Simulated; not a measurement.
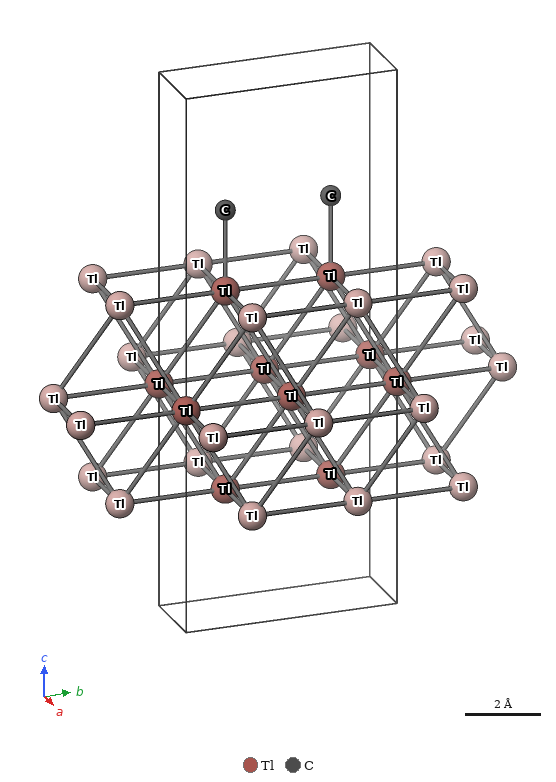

The structure as given in the input (ball-and-stick view of the 1 × 2 repeat of the cell, with the vacuum cut short, seen slightly off an axis; neighbours outside the cell are drawn fainter). An atom can appear more than once, as a periodic image. Near neighbours in the periodic cell (some may lie outside the picture): Tl has 6 Tl at 3.33 Å; Tl has 8 Tl at 3.33 Å; Tl has 1 C at 2.22 Å and 6 Tl at 3.33 Å; C has 1 Tl at 2.22 Å.

Geometry relaxation, with input and output: Tl3C (part 1 of 2)

- system: Tl3C (slab, 4 atoms in the cell)
- method: DFT PBEsol, scalar-relativistic, plane waves, PAW, no spin polarisation

The structure derives from an entry of the Crystallography Open Database. The input holds or restrains some coordinates. Forces given for the steps count only the free coordinates. It belongs to a series of runs on one base structure; here: C over the place (0/4, 0/4) of the surface cell, its height relaxed.

**What the program printed**
```
Engine: dft, aarch64-unknown-linux-gnu
Pseudopotentials: kind: paw
Pseudopotential: Tl, paw, valence charge 13, recommended cutoff 420 eV (normal), Tl.paw
Pseudopotential: C, paw, valence charge 4, recommended cutoff 420 eV (normal), C.paw
Functional definition: PBEsol
  exchange = pbesol_x
  correlation = pbesol_c
Crystal: 4 atoms, lattice volume = 256.312 Å³
Basis set: ecut = 420 eV, 5023 PW (Γ), exchange–correlation on 48×48×360 points (8 copies of the dense FFT grid, shifted against one another)
Bands: 26, of which v1, the nominal top of the filled ones, is band 22 counted from 1 (21 counted from 0)
Symmetry: 4 space group operations
Space group: Cmm2 (ITA 35), of the structure as read, at distance tolerance 6.4e-5 Å
k-points: 25 of 81
Non-local potential: Tl, projectors of the file, l = 0: 2, l = 1: 2, l = 2: 2, l = 3: 1
Non-local potential: C, projectors of the file, l = 0: 2, l = 1: 2, l = 2: 1
PAW form: soft (Blöchl's): semilocal exchange-correlation on the pseudo side does not see the compensation charge
PAW frozen core: Tl, regenerated for the run's functional, and the local potential with it (the file was generated under x = pbe(κ = 0.804, μ = 0.2195149727645171), c = pbe(β = 0.06672455060314922))
PAW frozen core: C, regenerated for the run's functional, and the local potential with it (the file was generated under x = pbe(κ = 0.804, μ = 0.2195149727645171), c = pbe(β = 0.06672455060314922))
PAW one-centre angular grid: Tl, 590 points (default); XC on 64 Gauss nodes
PAW one-centre angular grid: C, 110 points (default); XC on 64 Gauss nodes
Initial density: superposition of atomic densities (neutral atoms: chi_scale 0, normalization atom), corrected by the library's trained network
Initial wavefunctions: pseudopotential atomic-orbital guess
Functional: x = pbesol(κ = 0.804, μ = 0.12345679012345678), c = pbesol(β = 0.046)
SCF iter   1: F=—  HF=-34126.776314 eV  |F-HF|=—  |Δ(HF+E_count)|=         —  Δρ=1.56e-2  dr2=9.08e0  ethr=1.77e-3  p=-0.207 e·Å  D=-1.46e-1 V/Å  ΔV_dip=3.58 eV  dr2_dipole=4.13e0  V_vac-E_F(+/−)=6.86/3.28 eV  ⟨swp⟩=7.5  Hψ=3392  notcnv=0
efield: sawtooth ramp at fractional position 0.9845 (placed from the atoms, in the widest stretch of the axis that holds none; the zero of the levels goes with the place), width 0.0400; the density the first Hamiltonian is built on has a dipole p = -0.207 e·Å; the dipole correction subtracts the counter field D = -1.46e-1 V/Å, which shifts the + side's vacuum level by +3.58 eV against the − side's; the planar-averaged density in the ramp window peaks in size at 2.9e-6 e/Å³
preconditioner: auto → LDOS  [metal: Δε(μ)=0.045 eV  Ē_g=11.129 eV  σ=0.100 eV  W_gap=0.24  n_scr=26 (ndim 8)  ℏωp=15.2 eV  f_vac=0.547  D(μ)=2.72/eV (n_scr^D=10)  β→1.0]
SCF iter   2: F=—  HF=-34126.583994 eV  |F-HF|=—  |Δ(HF+E_count)|=   1.92e-1  Δρ=5.51e-3  dr2=7.49e-1  ethr=1.77e-3  p=-0.161 e·Å  D=-1.14e-1 V/Å  ΔV_dip=2.78 eV  dr2_dipole=3.38e-1  V_vac-E_F(+/−)=6.36/3.59 eV  ⟨swp⟩=2.0  Hψ=935  notcnv=0  defer=7
SCF iter   3: F=—  HF=-34126.565169 eV  |F-HF|=—  |Δ(HF+E_count)|=   1.88e-2  Δρ=1.40e-3  dr2=6.27e-3  ethr=1.74e-3  p=-0.173 e·Å  D=-1.22e-1 V/Å  ΔV_dip=2.99 eV  dr2_dipole=3.11e-5  V_vac-E_F(+/−)=6.40/3.41 eV  ⟨swp⟩=1.3  Hψ=654  notcnv=0  defer=7
SCF iter   4: F=—  HF=-34126.565130 eV  |F-HF|=—  |Δ(HF+E_count)|=   3.89e-5  Δρ=4.68e-4  dr2=1.93e-3  ethr=1.46e-5  p=-0.176 e·Å  D=-1.24e-1 V/Å  ΔV_dip=3.03 eV  dr2_dipole=9.30e-5  V_vac-E_F(+/−)=6.40/3.38 eV  ⟨swp⟩=1.9  Hψ=821  notcnv=0  defer=7
SCF iter   5: F=—  HF=-34126.565105 eV  |F-HF|=—  |Δ(HF+E_count)|=   2.45e-5  Δρ=1.25e-4  dr2=8.46e-5  ethr=4.49e-6  p=-0.177 e·Å  D=-1.25e-1 V/Å  ΔV_dip=3.06 eV  dr2_dipole=1.09e-6  V_vac-E_F(+/−)=6.40/3.34 eV  ⟨swp⟩=1.8  Hψ=692  notcnv=0  defer=7
iter 6 did not close the SCF: its close was put off until two iterations running show no level that it waits for move by more than its bar (scf_convergence_deferred on its scf_iter line)
SCF iter   6: F=-34126.565120 eV  HF=-34126.565121 eV  |F-HF|=1.35e-6  |Δ(HF+E_count)|=   1.57e-5  Δρ=3.19e-5  dr2=4.20e-6  ethr=2.33e-8  p=-0.178 e·Å  D=-1.26e-1 V/Å  ΔV_dip=3.07 eV  dr2_dipole=3.22e-10  V_vac-E_F(+/−)=6.40/3.33 eV  ⟨swp⟩=16.4  Hψ=7893  notcnv=0
SCF iter   7: F=-34126.565122 eV  HF=-34126.565122 eV  |F-HF|=1.15e-7  |Δ(HF+E_count)|=   8.70e-7  Δρ=1.29e-5  dr2=5.69e-7  ethr=9.76e-9  p=-0.178 e·Å  D=-1.26e-1 V/Å  ΔV_dip=3.07 eV  dr2_dipole=3.48e-8  V_vac-E_F(+/−)=6.40/3.33 eV  ⟨swp⟩=9.6  Hψ=5786  notcnv=0
SCF 1 converged in 7 iterations: F = -34126.565122 eV  dr2 = 5.69e-7
  greatest PAW one-centre occupation: 0.963 electrons in one spin orbital (limit 2), on the Tl atom at site 0 (counted from 0), in its partial waves of l = 2
relax step   1: F+E_penalty+E_count = -34126.56512179 eV  Δ(F+E_penalty+E_count) = +0.000e0 eV  max|allowed force component| = 3.512e-1 eV/Å  Δτ_max = 0.0000 Å  (7 SCF iters, dr2 threshold 1.00e-5 eV, accepted)
Initial density: handed on by an earlier stage of this run
Initial wavefunctions: those handed on with the density
iter 1 solved again at ethr=2.88e-4 eV; its pass at ethr=3.10e-3 eV (dr2=1.24e-1 eV) is discarded
SCF iter   1: F=—  HF=-34126.577851 eV  |F-HF|=—  |Δ(HF+E_count)|=         —  Δρ=2.58e-3  dr2=1.26e-1  ethr=2.88e-4  p=-0.178 e·Å  D=-1.26e-1 V/Å  ΔV_dip=3.07 eV  dr2_dipole=5.32e-2  V_vac-E_F(+/−)=6.45/3.38 eV  ⟨swp⟩=1.0  Hψ=1980  notcnv=0  defer=5
efield: sawtooth ramp at fractional position 0.9845 (handed on by an earlier solve), width 0.0400; the density the first Hamiltonian is built on has a dipole p = -0.178 e·Å; the dipole correction subtracts the counter field D = -1.26e-1 V/Å, which shifts the + side's vacuum level by +3.07 eV against the − side's; the planar-averaged density in the ramp window peaks in size at 4.2e-7 e/Å³
preconditioner: auto → LDOS  [metal: Δε(μ)=0.061 eV  Ē_g=10.972 eV  σ=0.100 eV  W_gap=0.33  n_scr=26 (ndim 8)  ℏωp=15.2 eV  f_vac=0.549  D(μ)=4.07/eV (n_scr^D=12)  β→1.0]
SCF iter   2: F=—  HF=-34126.574442 eV  |F-HF|=—  |Δ(HF+E_count)|=   3.41e-3  Δρ=6.36e-4  dr2=2.65e-3  ethr=2.88e-4  p=-0.181 e·Å  D=-1.28e-1 V/Å  ΔV_dip=3.13 eV  dr2_dipole=7.24e-4  V_vac-E_F(+/−)=6.46/3.33 eV  ⟨swp⟩=1.1  Hψ=647  notcnv=0  defer=5
SCF iter   3: F=—  HF=-34126.574545 eV  |F-HF|=—  |Δ(HF+E_count)|=   1.03e-4  Δρ=3.42e-4  dr2=9.19e-4  ethr=6.16e-6  p=-0.180 e·Å  D=-1.27e-1 V/Å  ΔV_dip=3.11 eV  dr2_dipole=2.01e-4  V_vac-E_F(+/−)=6.44/3.33 eV  ⟨swp⟩=2.0  Hψ=1135  notcnv=0  defer=5
SCF iter   4: F=—  HF=-34126.574492 eV  |F-HF|=—  |Δ(HF+E_count)|=   5.26e-5  Δρ=9.79e-5  dr2=3.65e-5  ethr=2.14e-6  p=-0.180 e·Å  D=-1.27e-1 V/Å  ΔV_dip=3.11 eV  dr2_dipole=3.02e-9  V_vac-E_F(+/−)=6.44/3.33 eV  ⟨swp⟩=2.5  Hψ=1077  notcnv=0  defer=5
SCF iter   5: F=—  HF=-34126.574494 eV  |F-HF|=—  |Δ(HF+E_count)|=   1.66e-6  Δρ=4.39e-5  dr2=1.02e-5  ethr=1.79e-8  p=-0.180 e·Å  D=-1.27e-1 V/Å  ΔV_dip=3.10 eV  dr2_dipole=4.30e-8  V_vac-E_F(+/−)=6.43/3.33 eV  ⟨swp⟩=15.6  Hψ=7654  notcnv=0
iter 6 did not close the SCF: its close was put off until two iterations running show no level that it waits for move by more than its bar (scf_convergence_deferred on its scf_iter line)
SCF iter   6: F=-34126.574494 eV  HF=-34126.574494 eV  |F-HF|=3.55e-8  |Δ(HF+E_count)|=   6.34e-7  Δρ=1.03e-5  dr2=3.84e-7  ethr=1.79e-8  p=-0.179 e·Å  D=-1.27e-1 V/Å  ΔV_dip=3.10 eV  dr2_dipole=1.67e-9  V_vac-E_F(+/−)=6.43/3.33 eV  ⟨swp⟩=13.4  Hψ=6268  notcnv=0
SCF iter   7: F=-34126.574494 eV  HF=-34126.574494 eV  |F-HF|=2.41e-8  |Δ(HF+E_count)|=   1.01e-7  Δρ=2.57e-6  dr2=4.50e-8  ethr=8.92e-10  p=-0.179 e·Å  D=-1.27e-1 V/Å  ΔV_dip=3.09 eV  dr2_dipole=3.47e-9  V_vac-E_F(+/−)=6.43/3.33 eV  ⟨swp⟩=8.7  Hψ=5346  notcnv=0
SCF 2 converged in 7 iterations: F = -34126.574494 eV  dr2 = 4.50e-8
relax step   2: F+E_penalty+E_count = -34126.57449445 eV  Δ(F+E_penalty+E_count) = -9.373e-3 eV  max|allowed force component| = 7.292e-2 eV/Å  Δτ_max = 0.0431 Å  (7 SCF iters, dr2 threshold 7.71e-6 eV, accepted)
SCF iter   1: F=—  HF=-34126.574964 eV  |F-HF|=—  |Δ(HF+E_count)|=         —  Δρ=6.29e-4  dr2=7.58e-3  ethr=1.68e-4  p=-0.179 e·Å  D=-1.27e-1 V/Å  ΔV_dip=3.09 eV  dr2_dipole=3.19e-3  V_vac-E_F(+/−)=6.44/3.34 eV  ⟨swp⟩=1.0  Hψ=1050  notcnv=0
efield: sawtooth ramp at fractional position 0.9845 (handed on by an earlier solve), width 0.0400; the density the first Hamiltonian is built on has a dipole p = -0.179 e·Å; the dipole correction subtracts the counter field D = -1.27e-1 V/Å, which shifts the + side's vacuum level by +3.09 eV against the − side's; the planar-averaged density in the ramp window peaks in size at 4.3e-7 e/Å³
preconditioner: auto → LDOS  [metal: Δε(μ)=0.071 eV  Ē_g=10.997 eV  σ=0.100 eV  W_gap=0.38  n_scr=26 (ndim 8)  ℏωp=15.2 eV  f_vac=0.550  D(μ)=3.99/eV (n_scr^D=12)  β→1.0]
SCF iter   2: F=—  HF=-34126.574756 eV  |F-HF|=—  |Δ(HF+E_count)|=   2.08e-4  Δρ=1.62e-4  dr2=1.65e-4  ethr=1.76e-5  p=-0.180 e·Å  D=-1.27e-1 V/Å  ΔV_dip=3.11 eV  dr2_dipole=4.42e-5  V_vac-E_F(+/−)=6.44/3.33 eV  ⟨swp⟩=1.0  Hψ=850  notcnv=0  defer=2
SCF iter   3: F=—  HF=-34126.574766 eV  |F-HF|=—  |Δ(HF+E_count)|=   1.04e-5  Δρ=8.84e-5  dr2=5.47e-5  ethr=3.84e-7  p=-0.180 e·Å  D=-1.27e-1 V/Å  ΔV_dip=3.10 eV  dr2_dipole=1.17e-5  V_vac-E_F(+/−)=6.44/3.33 eV  ⟨swp⟩=2.0  Hψ=1168  notcnv=0  defer=2
SCF iter   4: F=—  HF=-34126.574853 eV  |F-HF|=—  |Δ(HF+E_count)|=   8.72e-5  Δρ=2.42e-5  dr2=2.09e-6  ethr=1.27e-7  p=-0.180 e·Å  D=-1.27e-1 V/Å  ΔV_dip=3.10 eV  dr2_dipole=1.83e-8  V_vac-E_F(+/−)=6.44/3.33 eV  ⟨swp⟩=2.6  Hψ=1067  notcnv=0  defer=2
SCF iter   5: F=—  HF=-34126.574854 eV  |F-HF|=—  |Δ(HF+E_count)|=   8.20e-7  Δρ=1.21e-5  dr2=8.02e-7  ethr=4.86e-9  p=-0.180 e·Å  D=-1.27e-1 V/Å  ΔV_dip=3.10 eV  dr2_dipole=1.59e-8  V_vac-E_F(+/−)=6.43/3.33 eV  ⟨swp⟩=2.0  Hψ=1185  notcnv=0  defer=2
SCF iter   6: F=-34126.574854 eV  HF=-34126.574854 eV  |F-HF|=1.31e-8  |Δ(HF+E_count)|=   9.81e-8  Δρ=2.90e-6  dr2=3.28e-8  ethr=2.33e-10  p=-0.180 e·Å  D=-1.27e-1 V/Å  ΔV_dip=3.10 eV  dr2_dipole=8.31e-10  V_vac-E_F(+/−)=6.43/3.33 eV  ⟨swp⟩=10.5  Hψ=6163  notcnv=0
SCF 3 converged in 6 iterations: F = -34126.574854 eV  dr2 = 3.28e-8
relax step   3: F+E_penalty+E_count = -34126.57485425 eV  Δ(F+E_penalty+E_count) = -3.598e-4 eV  max|allowed force component| = 3.788e-3 eV/Å  Δτ_max = 0.0103 Å  (6 SCF iters, accepted)
```

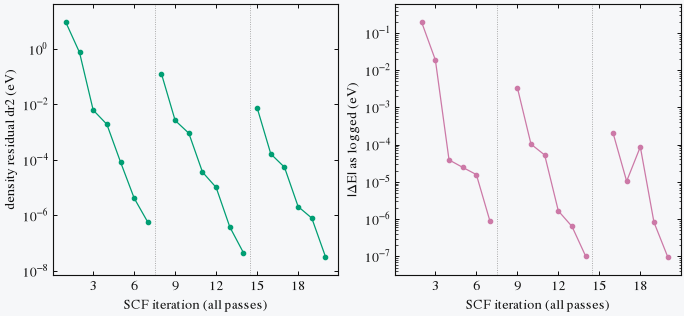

Convergence of the self-consistent field: density residual dr2 and size of the energy change against the SCF iteration. The dotted lines part the SCF passes of the relaxation: geometry steps, rejected trials and re-solves on a re-selected basis. The passes take 7, 7 and 6 iterations.

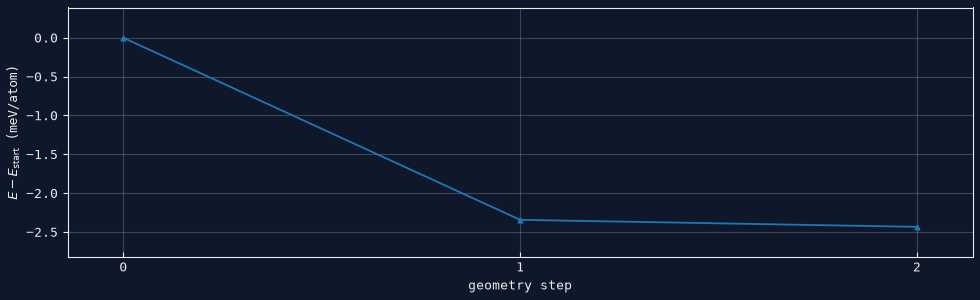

Progress of the restrained relaxation, step by step (the first geometry is step 0 here and step 1 in the log).

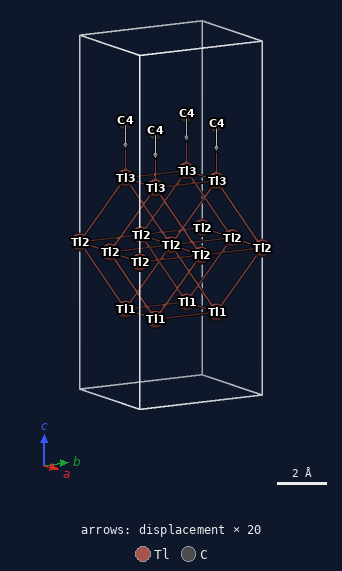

The starting structure with the displacements as white arrows, magnified 20 times (ball-and-stick view of the 2 × 2 repeat of the cell, with the vacuum cut short, seen slightly off an axis). The largest move is that of C4, 0.053 Å. Tl stays in place. The cell stays as it was. Among the contacts that change: Tl3–C4 2.220 → 2.167 Å. Over 2 geometry steps the energy falls by 2.4 meV per atom. Largest force component: 0.35 eV/Å at the start, 0.0038 eV/Å at the end. (Atoms are counted from 1 in the order of the input.)

The PBEsol relaxation behind this (4 atoms in its input) took 58 s of wall time on one thread (processor not recorded). The command was `dft run input.yaml --threads 1 --pin off --max-ram 3072MiB --backend cpu --events-out ev --progress --plain --runs-dir out`. The program was a development build.
